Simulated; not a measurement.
# The crystal structure of SnO

Romarchite (SnO) (space group P4/nmm, No. 129), a = 3.794 Å and c = 4.766 Å. The picture shows the structure after relaxing cell and atoms with r²SCAN with rVV10 dispersion.

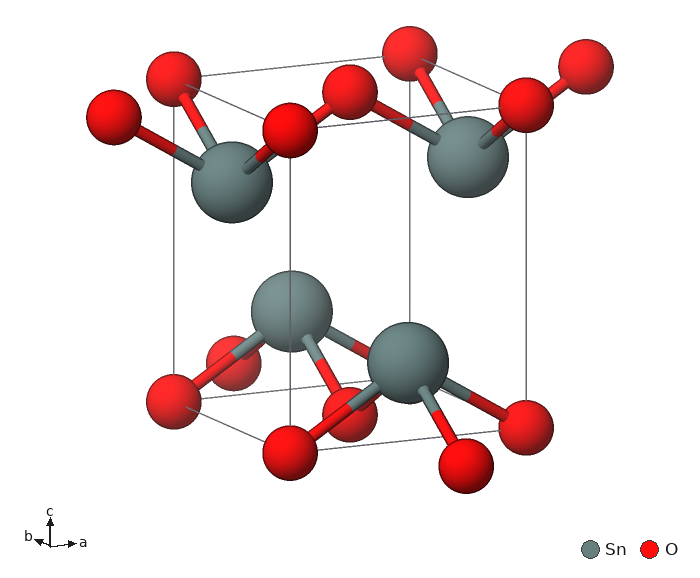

Thin lines mark the conventional cell. Atoms beyond the cell are drawn where they complete the neighbours of those inside.

Each Sn has four O neighbours, 2.22 Å away. Each O is bound to four Sn. The bonds drawn link the atoms into layers; none run from one layer to the next.

With 2 formula units in a cell of 68.6 Å³ the density is 6.52 g/cm³. The relaxed cell's volume is 1.8 % smaller than the measured one.

Cost of the run (cell relaxation, r2SCAN+rVV10, SnO, 4 atoms, k-mesh 7×7×6, cutoff 500 eV): 18 s of wall time on 4 threads of Arm Neoverse V2, shared host.
